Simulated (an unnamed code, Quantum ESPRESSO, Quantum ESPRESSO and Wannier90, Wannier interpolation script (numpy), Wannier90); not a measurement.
# ZrCl: intrinsic spin Hall effect

Wanted: a Wannier model of ZrCl with spin–orbit coupling and its spin Hall conductivity.

Calculated with Quantum ESPRESSO and Wannier90; PBE, plane waves, spinors with spin–orbit coupling; Wannier interpolation.

### Step 1. The structure

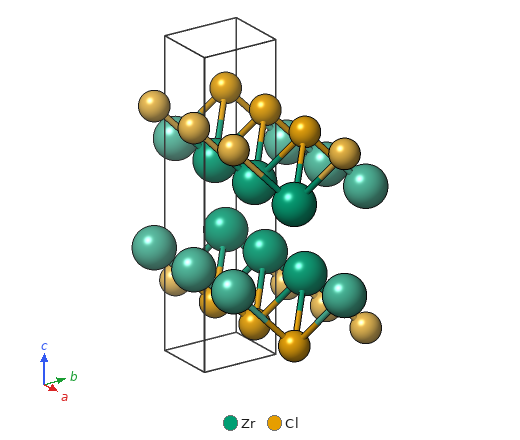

The cell as given, slightly off an axis (zirconium teal, chlorine orange). 3×1×1 cells are drawn. Some periodic images of atoms are drawn too.

Structure file:

```cif
data_structure
_symmetry_space_group_name_H-M 'P 1'
_symmetry_Int_Tables_number 1
_cell_length_a 3.3472
_cell_length_b 3.3472
_cell_length_c 9.5681
_cell_angle_alpha 90.000
_cell_angle_beta 90.000
_cell_angle_gamma 120.000
_cell_volume 92.84
loop_
_atom_site_label
_atom_site_type_symbol
_atom_site_fract_x
_atom_site_fract_y
_atom_site_fract_z
_atom_site_occupancy
Zr1 Zr 0.66667 0.33333 0.63113 1
Zr2 Zr 0.33333 0.66667 0.36887 1
Cl3 Cl 0.66667 0.33333 0.18095 1
Cl4 Cl 0.33333 0.66667 0.81905 1
```

The cell is taken from the Materials Project. The cell comes from a database of computed structures and need not be a phase that has been made.

### Step 2. The state with spin–orbit coupling

Without spin–orbit coupling the spin Hall conductivity of a non-magnetic crystal vanishes, so the run uses two-component states. It also sets the energy scale for the windows of the Wannier step.

scf.in

```
&control
  calculation = 'scf', prefix = 'w', outdir = './tmp', pseudo_dir = './pseudo'
/
&system
  ibrav = 0, nat = 4, ntyp = 2
  ecutwfc = 50
  occupations = 'smearing', smearing = 'mv', degauss = 0.009996
  nbnd = 59
  noncolin = .true., lspinorb = .true.
/
&electrons
  conv_thr = 1e-09, mixing_beta = 0.4, mixing_mode = 'plain', electron_maxstep = 100
/
CELL_PARAMETERS angstrom
 3.34721105 0.00000000 0.00000000
 -1.67360552 2.89876980 0.00000000
 0.00000000 0.00000000 9.56814730
ATOMIC_SPECIES
 Zr 1.0 Zr.upf
 Cl 1.0 Cl.upf
ATOMIC_POSITIONS crystal
 Zr 0.66666667 0.33333333 0.63112519
 Zr 0.33333333 0.66666667 0.36887481
 Cl 0.66666667 0.33333333 0.18094830
 Cl 0.33333333 0.66666667 0.81905170
K_POINTS automatic
 8 8 3 0 0 0
```

Started as:

```console
OMP_NUM_THREADS=1 mpirun -n 4 pw.x -nk 4 -in scf.in > scf.out
```

What it wrote:

```text
[excerpt: banner, timings and solver notes left out]
Program PWSCF v.7.5 starts
     bravais-lattice index     =            0
     lattice parameter (alat)  =       6.3253  a.u.
     unit-cell volume          =     626.5003 (a.u.)^3
     number of atoms/cell      =            4
     number of atomic types    =            2
     number of electrons       =        38.00
     number of Kohn-Sham states=           59
     kinetic-energy cutoff     =      50.0000  Ry
     charge density cutoff     =     200.0000  Ry
     scf convergence threshold =      1.0E-09
     mixing beta               =       0.4000
     number of iterations used =            8  plain     mixing
     Exchange-correlation= PBE
                           (   1   4   3   4   0   0   0)
     Non magnetic calculation with spin-orbit
     celldm(1)=   6.325312  celldm(2)=   0.000000  celldm(3)=   0.000000
     celldm(4)=   0.000000  celldm(5)=   0.000000  celldm(6)=   0.000000
     crystal axes: (cart. coord. in units of alat)
               a(1) = (   1.000000   0.000000   0.000000 )
               a(2) = (  -0.500000   0.866025   0.000000 )
               a(3) = (   0.000000   0.000000   2.858543 )
     reciprocal axes: (cart. coord. in units 2 pi/alat)
               b(1) = (  1.000000  0.577350 -0.000000 )
               b(2) = (  0.000000  1.154701  0.000000 )
               b(3) = (  0.000000 -0.000000  0.349829 )
     PseudoPot. # 1 for Zr read from file:
     ./pseudo/Zr.upf
     Pseudo is Norm-conserving + core correction, Zval = 12.0
     Generated using ONCVPSP code by D. R. Hamann
     PseudoPot. # 2 for Cl read from file:
     ./pseudo/Cl.upf
     Pseudo is Norm-conserving + core correction, Zval =  7.0
     Generated using ONCVPSP code by D. R. Hamann
     atomic species   valence    mass     pseudopotential
     Zr               12.00     1.00000     Zr( 1.00)
     Cl                7.00     1.00000     Cl( 1.00)
     12 Sym. Ops., with inversion, found
   Cartesian axes
     site n.     atom                  positions (alat units)
         1        Zr     tau(   1) = (   0.5000000   0.2886751   1.8040986  )
         2        Zr     tau(   2) = (  -0.0000000   0.5773503   1.0544446  )
         3        Cl     tau(   3) = (   0.5000000   0.2886751   0.5172485  )
         4        Cl     tau(   4) = (  -0.0000000   0.5773503   2.3412946  )
     number of k points=    25  Marzari-Vanderbilt smearing, width (Ry)=  0.0100
                       cart. coord. in units 2pi/alat
[... cut ...]
     7.9984   7.9984   8.2387   8.2387   8.8094   8.8094  10.2080  10.2080
    11.2604  11.2604  12.5155  12.5155  12.9186  12.9186  13.0429  13.0429
    13.4956  13.4956  13.6149  13.6149  13.7209  13.7209  15.1961  15.1961
    16.2400  16.2400  17.4617
          k =-0.1250 0.3608-0.1166 (  3731 PWs)   bands (ev):
   -39.4024 -39.4024 -39.3584 -39.3584 -18.7041 -18.7041 -18.6015 -18.6015
   -17.0575 -17.0575 -16.9485 -16.9485 -16.8356 -16.8356 -16.7010 -16.7010
    -7.0068  -7.0068  -6.9492  -6.9492   3.6857   3.6857   3.7450   3.7450
     4.2104   4.2104   4.4320   4.4320   5.1784   5.1784   5.2380   5.2380
     7.9002   7.9002   8.6702   8.6702   9.1126   9.1126   9.7805   9.7805
    10.8952  10.8952  11.9683  11.9683  12.1412  12.1412  13.0903  13.0903
    13.4296  13.4296  13.5108  13.5108  13.8739  13.8739  15.7180  15.7180
    16.6641  16.6641  17.7455
          k =-0.1250 0.5052-0.1166 (  3751 PWs)   bands (ev):
   -39.3789 -39.3789 -39.3537 -39.3537 -18.7208 -18.7208 -18.6729 -18.6729
   -17.0872 -17.0872 -17.0238 -17.0238 -16.8679 -16.8679 -16.7354 -16.7354
    -6.8338  -6.8338  -6.7999  -6.7999   3.1595   3.1595   3.2594   3.2594
     4.3115   4.3115   4.5018   4.5018   4.9612   4.9612   4.9960   4.9960
     8.2679   8.2679   8.4011   8.4011   8.7122   8.7122  10.3754  10.3754
    11.0955  11.0955  12.6030  12.6030  13.0048  13.0048  13.3325  13.3325
    13.6808  13.6808  13.9390  13.9390  14.9247  14.9247  15.6574  15.6574
    16.0759  16.0759  17.3177
     the Fermi energy is     9.7157 ev
!    total energy              =    -268.43131792 Ry
     estimated scf accuracy    <          3.6E-10 Ry
     smearing contrib. (-TS)   =      -0.00062754 Ry
     internal energy E=F+TS    =    -268.43069038 Ry
     The total energy is F=E-TS. E is the sum of the following terms:
     one-electron contribution =    -109.59565359 Ry
     hartree contribution      =      68.60917841 Ry
     xc contribution           =     -58.07730871 Ry
     ewald contribution        =    -169.36690649 Ry
     convergence has been achieved in  11 iterations
     XML data file, charge density, pseudopotentials, collected wavefunctions
     Called by init_run:
     Called by electrons:
     Called by c_bands:
     Called by *egterg:
     Called by h_psi:
                                        0.00s GPU  (     345 calls)
     General routines
     Parallel routines
=------------------------------------------------------------------------------=
   JOB DONE.
=------------------------------------------------------------------------------=
=------------------------------------------------------------------------------=
   JOB DONE.
=------------------------------------------------------------------------------=
```

It took 72 s on 4 MPI ranks of Arm Neoverse V1, shared host; 4.8 min of CPU time.

This step gave:

```yaml
fermi_energy: 9.716 eV
```

The run, held to time reversal, converged; its Fermi energy lies at 9.72 eV on this program's zero.

### Step 3. States along a path

A path that lies mostly off the mesh serves as the test of the interpolation.

bands.in

```
&control
  calculation = 'bands', prefix = 'w', outdir = './tmp', pseudo_dir = './pseudo', verbosity = 'low'
/
&system
  ibrav = 0, nat = 4, ntyp = 2
  ecutwfc = 50
  occupations = 'smearing', smearing = 'mv', degauss = 0.009996
  nbnd = 59
  noncolin = .true., lspinorb = .true.
/
&electrons
  conv_thr = 1e-09, mixing_beta = 0.4, mixing_mode = 'plain', electron_maxstep = 100, diago_full_acc = .true.
/
CELL_PARAMETERS angstrom
 3.34721105 0.00000000 0.00000000
 -1.67360552 2.89876980 0.00000000
 0.00000000 0.00000000 9.56814730
ATOMIC_SPECIES
 Zr 1.0 Zr.upf
 Cl 1.0 Cl.upf
ATOMIC_POSITIONS crystal
 Zr 0.66666667 0.33333333 0.63112519
 Zr 0.33333333 0.66666667 0.36887481
 Cl 0.66666667 0.33333333 0.18094830
 Cl 0.33333333 0.66666667 0.81905170
K_POINTS crystal_b
6
 0.00000000 0.00000000 0.00000000 10
 0.50000000 -0.00000000 0.00000000 10
 0.33333333 0.33333333 0.00000000 10
 0.00000000 0.00000000 0.00000000 10
 0.00000000 0.00000000 0.50000000 10
 0.50000000 -0.00000000 0.50000000 10
```

Started as:

```console
OMP_NUM_THREADS=1 mpirun -n 4 pw.x -nk 4 -in bands.in > bands.out
```

What it wrote:

```text
[excerpt: banner, timings and solver notes left out]
[banner, memory and clock lines left out]
     bravais-lattice index     =            0
     lattice parameter (alat)  =       6.3253  a.u.
     unit-cell volume          =     626.5003 (a.u.)^3
     number of atoms/cell      =            4
     number of atomic types    =            2
     number of electrons       =        38.00
     number of Kohn-Sham states=           59
     kinetic-energy cutoff     =      50.0000  Ry
     charge density cutoff     =     200.0000  Ry
     Exchange-correlation= PBE
[...]
-17.0795 -17.0795 -17.0566 -17.0566 -16.8497 -16.8497 -16.7124 -16.7124
    -6.8347  -6.8347  -6.7993  -6.7993   2.9358   2.9358   3.1050   3.1050
     4.2463   4.2463   4.5135   4.5135   5.3101   5.3101   5.3133   5.3133
     8.0458   8.0458   8.2881   8.2881   8.5356   8.5356  10.4400  10.4400
    11.3194  11.3194  13.1390  13.1390  13.5278  13.5278  13.6057  13.6057
    13.8104  13.8104  14.0742  14.0742  14.3033  14.3033  14.7586  14.7586
    15.8322  15.8322  16.6235
     XML data file, pseudopotentials, collected wavefunctions
                                        0.00s GPU  (     742 calls)
                                        0.00s GPU  (     742 calls)
```

It took 2.1 min on 4 MPI ranks; 8.3 min of CPU time.

### Step 4. States on the Wannier mesh

This interface needs every point of a uniform mesh, without symmetry, and many empty states for the outer window.

nscf.in

```
&control
  calculation = 'nscf', prefix = 'w', outdir = './tmp', pseudo_dir = './pseudo', verbosity = 'low'
/
&system
  ibrav = 0, nat = 4, ntyp = 2
  ecutwfc = 50
  occupations = 'smearing', smearing = 'mv', degauss = 0.009996
  nbnd = 78
  noncolin = .true., lspinorb = .true.
  nosym = .true., noinv = .true.
/
&electrons
  conv_thr = 1e-09, mixing_beta = 0.4, mixing_mode = 'plain', electron_maxstep = 100, diago_full_acc = .true.
/
CELL_PARAMETERS angstrom
 3.34721105 0.00000000 0.00000000
 -1.67360552 2.89876980 0.00000000
 0.00000000 0.00000000 9.56814730
ATOMIC_SPECIES
 Zr 1.0 Zr.upf
 Cl 1.0 Cl.upf
ATOMIC_POSITIONS crystal
 Zr 0.66666667 0.33333333 0.63112519
 Zr 0.33333333 0.66666667 0.36887481
 Cl 0.66666667 0.33333333 0.18094830
 Cl 0.33333333 0.66666667 0.81905170
K_POINTS crystal
48
 0.0000000000 0.0000000000 0.0000000000 0.02083333
 0.0000000000 0.0000000000 0.3333333333 0.02083333
 0.0000000000 0.0000000000 0.6666666667 0.02083333
 ... (the rest of the uniform mesh)
```

Started as:

```console
OMP_NUM_THREADS=1 mpirun -n 4 pw.x -nk 4 -in nscf.in > nscf.out
```

What it wrote:

```text
[excerpt: banner, timings and solver notes left out]
[banner, memory and clock lines left out]
     bravais-lattice index     =            0
     lattice parameter (alat)  =       6.3253  a.u.
     unit-cell volume          =     626.5003 (a.u.)^3
     number of atoms/cell      =            4
     number of atomic types    =            2
     number of electrons       =        38.00
     number of Kohn-Sham states=           78
     kinetic-energy cutoff     =      50.0000  Ry
     charge density cutoff     =     200.0000  Ry
[...]
10.7340  10.7340  12.2788  12.2788  12.4720  12.4720  13.1682  13.1682
    13.8384  13.8384  14.0199  14.0199  15.2475  15.2475  16.4448  16.4448
    16.5830  16.5830  17.5291  17.5291  17.9600  17.9600  18.2655  18.2655
    18.4437  18.4437  19.2585  19.2585  19.9487  19.9487  20.3946  20.3946
    20.9643  20.9643  21.5914  21.5914  22.2770  22.2770
     the Fermi energy is     9.6039 ev
     (compare with:     9.7157 eV, computed in scf)
     XML data file, pseudopotentials, collected wavefunctions
                                        0.00s GPU  (     932 calls)
                                        0.00s GPU  (     932 calls)
```

Wall time 3 min (4 MPI ranks).

### Step 5. Overlaps, projections and spin matrices

Overlaps between neighbouring points give spreads and the position operator; the spin matrices serve the spin current.

pw2wan.in

```
&inputpp
  outdir = './tmp', prefix = 'w', seedname = 'w'
  write_mmn = .true., write_amn = .true., write_spn = .true., spn_formatted = .true.
/
```

Started as:

```console
OMP_NUM_THREADS=1 mpirun -n 4 pw2wannier90.x -in pw2wan.in > pw2wannier90.out
```

What it wrote:

```text
[excerpt: banner, timings and solver notes left out]
[banner, memory and clock lines left out]
     Reading nscf_save data
     ./tmp/w.save/
     IMPORTANT: XC functional enforced from input :
     Exchange-correlation= PBE
                           (   1   4   3   4   0   0   0)
     Any further DFT definition will be discarded
     Please, verify this is what you really want
     Reading collected, re-writing distributed wavefunctions
      Spin CASE ( non-collinear )
  Wannier mode is: standalone
  -----------------
  *** Reading nnkp
  -----------------
[...]
0.500005    0.288672    1.804112  2  1  1    1.000000
[... cut ...]
  *** Compute  A projections
  Number of local k points =       48
  AMN calculated
  ---------------
  *** Compute  M
  ---------------
  Number of local k points =       48
  MMN calculated
  ------------------
  *** Compute  Spin
  ------------------
  Number of local k points =       48
  SPIN calculated
  *** Orbital terms are not computed
  *** SHC terms are not computed
  ----------------
  *** Write bands
  ----------------
  *** Plot info is not printed
  *** Parity info is not printed
  ------------
  *** Stop pp
  ------------
     Internal routines:
     Internal routines:
```

Wall time 31 s (4 MPI ranks).

### Step 6. Wannier90

The subspace is chosen for smoothness across the zone with the frozen states kept; with no localisation steps the functions are the projections of the trial orbitals on that subspace.

w.win

```
num_wann = 40
num_bands = 62
exclude_bands = 1-16
dis_win_max = 21.87
dis_froz_max = 11.72
dis_num_iter = 40
dis_conv_tol = 1e-7
dis_mix_ratio = 0.8
num_iter = 0
conv_tol = 1e-6
conv_window = 4
num_print_cycles = 50
guiding_centres = true
spinors = true
spn_formatted = true
write_u_matrices = true
begin projections
f=0.666667,0.333333,0.631125:s;d
f=0.333333,0.666667,0.368875:s;d
f=0.666667,0.333333,0.180948:s;p
f=0.333333,0.666667,0.819052:s;p
end projections
begin unit_cell_cart
ang
 3.34721105 0.00000000 0.00000000
 -1.67360552 2.89876980 0.00000000
 0.00000000 0.00000000 9.56814730
end unit_cell_cart
begin atoms_frac
Zr 0.66666667 0.33333333 0.63112519
Zr 0.33333333 0.66666667 0.36887481
Cl 0.66666667 0.33333333 0.18094830
Cl 0.33333333 0.66666667 0.81905170
end atoms_frac
mp_grid = 4 4 3
begin kpoints
 0.0000000000 0.0000000000 0.0000000000
 0.0000000000 0.0000000000 0.3333333333
 0.0000000000 0.0000000000 0.6666666667
 ... (the rest of the uniform mesh)
end kpoints
```

Started as:

```console
OMP_NUM_THREADS=1 mpirun -n 4 wannier90.x w > wannier90.out
```

What it wrote:

```text
[excerpt: banners, tables of k-points and intermediate centres left out]
                                    SYSTEM
                                    ------
                              Lattice Vectors (Ang)
                    a_1     3.347211   0.000000   0.000000
                    a_2    -1.673606   2.898770   0.000000
                    a_3     0.000000   0.000000   9.568147
                   Unit Cell Volume:      92.83777  (Ang^3)
                        Reciprocal-Space Vectors (Ang^-1)
                    b_1     1.877140   1.083768  -0.000000
                    b_2     0.000000   2.167535   0.000000
                    b_3     0.000000  -0.000000   0.656677
 *----------------------------------------------------------------------------*
 |   Site       Fractional Coordinate          Cartesian Coordinate (Ang)     |
 +----------------------------------------------------------------------------+
 | zr   1   0.66667   0.33333   0.63113   |    1.67361   0.96626   6.03870    |
 | zr   2   0.33333   0.66667   0.36887   |   -0.00000   1.93251   3.52945    |
 | cl   1   0.66667   0.33333   0.18095   |    1.67361   0.96626   1.73134    |
 | cl   2   0.33333   0.66667   0.81905   |   -0.00000   1.93251   7.83681    |
 *----------------------------------------------------------------------------*
[... cut ...]
  WF centre and spread   22  ( -0.000012,  1.942247,  3.515196 )     1.76663241
  WF centre and spread   23  ( -0.000009,  1.922445,  3.515197 )     1.76668021
  WF centre and spread   24  ( -0.000009,  1.922445,  3.515197 )     1.76668022
  WF centre and spread   25  (  1.673621,  0.966248,  1.745428 )     0.82746396
  WF centre and spread   26  (  1.673621,  0.966248,  1.745428 )     0.82746396
  WF centre and spread   27  (  1.673607,  0.966256,  1.691980 )     1.14776061
  WF centre and spread   28  (  1.673607,  0.966256,  1.691980 )     1.14776060
  WF centre and spread   29  (  1.673589,  0.974616,  1.755548 )     1.20460586
  WF centre and spread   30  (  1.673589,  0.974616,  1.755548 )     1.20460585
  WF centre and spread   31  (  1.673605,  0.957578,  1.755546 )     1.20460445
  WF centre and spread   32  (  1.673605,  0.957578,  1.755546 )     1.20460444
  WF centre and spread   33  ( -0.000015,  1.932522,  7.822700 )     0.82764871
  WF centre and spread   34  ( -0.000015,  1.932522,  7.822700 )     0.82764871
  WF centre and spread   35  ( -0.000001,  1.932514,  7.876270 )     1.14739067
  WF centre and spread   36  ( -0.000001,  1.932514,  7.876270 )     1.14739067
  WF centre and spread   37  (  0.000016,  1.924225,  7.813000 )     1.20339106
  WF centre and spread   38  (  0.000016,  1.924225,  7.813000 )     1.20339107
  WF centre and spread   39  (  0.000000,  1.941118,  7.813003 )     1.20338924
  WF centre and spread   40  (  0.000000,  1.941118,  7.813003 )     1.20338925
  Sum of centres and spreads ( 33.472106, 57.975467,191.382521 )   101.86616147
         Spreads (Ang^2)       Omega I      =    49.562791546
        ================       Omega D      =    30.480299408
                               Omega OD     =    21.823070634
    Final Spread (Ang^2)       Omega Total  =   101.866161589
 Writing checkpoint file w.chk... done
 *---------------------------------------------------------------------------*
 |                               PLOTTING                                    |
 *---------------------------------------------------------------------------*
 *===========================================================================*
 *===========================================================================*
 All done: wannier90 exiting
```

Wannier90's subspace iteration was stopped at its cap, which is common practice; the check of the interpolation is the first test of the model.

Numbers from this step:

```
gauge-invariant spread : 49.56 Å²
diagonal spread        : 30.48 Å²
off-diagonal spread    : 21.82 Å²
total spread           : 101.9 Å²
```

[end of part 1 of 2]

[Logs and program files are shortened in this print: banners, set-up blocks, solver, clock and traceback lines can be left out without a mark of their own.]

[Logs are printed without paths, hosts, clocks, repeated set-up lines and the standing remarks that a program may print on its own settings, such as how far it seeks lower states.]

[Hosts, paths, dates, database ids (printed as entryN), source tags and the programs' standing remarks are cut or masked in the printed files.]

[Where a cell is said to come from a database of computed structures, the database is the Materials Project.]

[Lattice constants of own cells that a recipe calls measured were typed without a cited source.]
